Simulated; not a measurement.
# Phonons of AlAs

AlAs in the hexagonal space group P6₃mc, with a = 3.971 Å and c = 6.529 Å. Frequencies computed with LDA from force constants that density-functional perturbation theory gave on 3 × 3 × 2 wavevectors, at the computed lattice constants.

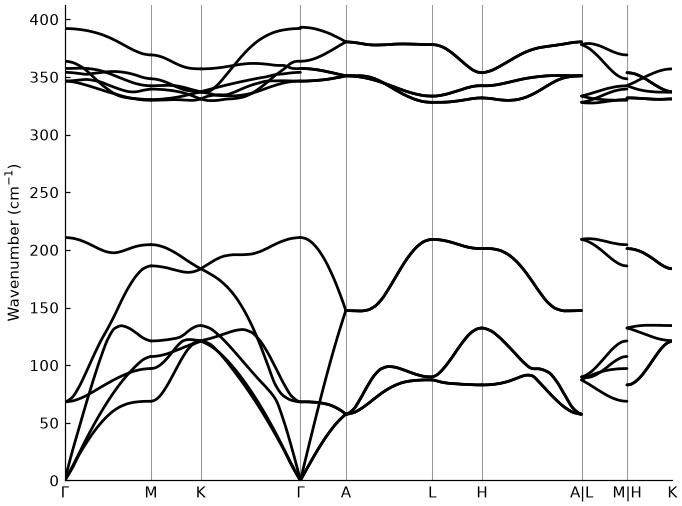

The primitive cell holds four atoms, which makes 12 branches: three acoustic ones and nine optical ones. On the lines shown the spectrum ends at 393 cm⁻¹, at Γ. A gap from 211 to 327 cm⁻¹ parts the lower 6 branches from the upper 6 on these lines. Along Γ–A, for example, the two lowest branches coincide: they are the transverse acoustic pair, which reaches 57.5 cm⁻¹ at A. The LO–TO splitting is included. It puts the highest mode at Γ, approached from A, at 393 cm⁻¹; without it all modes there would lie at 364 cm⁻¹ or below. The splitting depends on the direction from which Γ is reached, so some branches jump there.

This is not the usual form of AlAs, which has the space group F4̄3m.

Run time: 3.4 min on 2 threads of AMD EPYC 9R45 (Zen 5), shared host (DFPT phonons, LDA, AlAs, 4 atoms, k-mesh 9×9×4, cutoff 420 eV, q-mesh 3×3×2).
